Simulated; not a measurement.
# Ca₅Sb₃ seen along its three axes

Ca₅Sb₃ in the hexagonal space group P6₃/mcm, a = 9.055 Å and c = 6.990 Å. This is the relaxed structure, by r²SCAN.

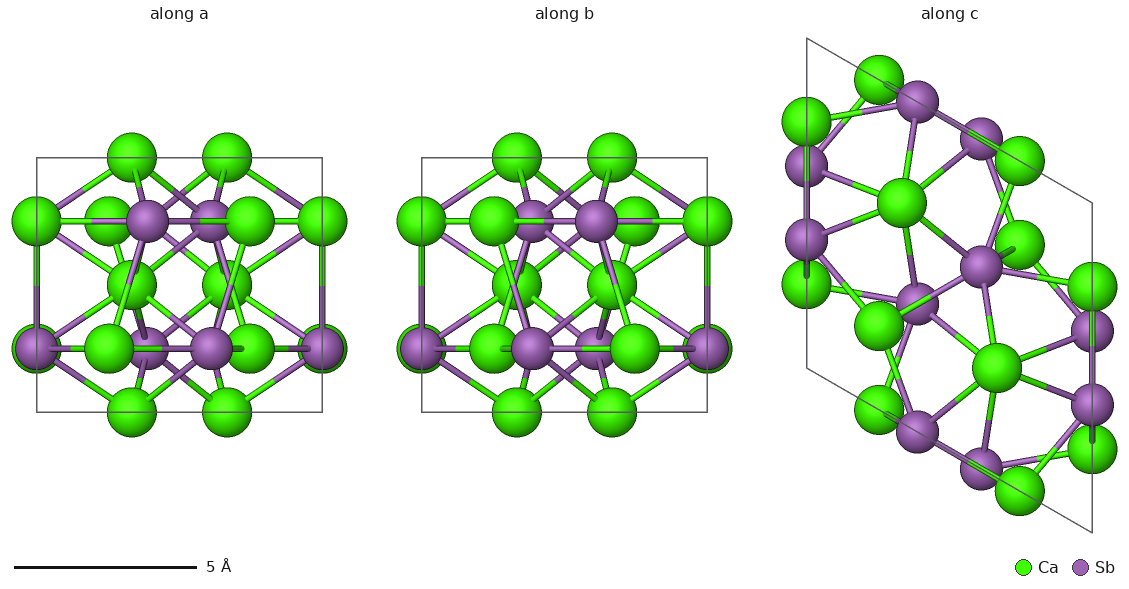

Down c the outline of the cell is a rhombus with angles of 60° and 120°, 9.05 Å on a side. The other two views show the cell's height c = 6.99 Å.

Atoms that lie behind one another merge in such a view: the 26 balls drawn show at 18 places down a, 18 places down b and 22 places down c.

The run says nothing on whether this crystal structure is the stable one.

Run time: 2 min on 4 threads of Arm Neoverse V2, shared host (cell relaxation, r2SCAN, Ca5Sb3, 16 atoms, k-mesh 5×5×6, cutoff 500 eV).
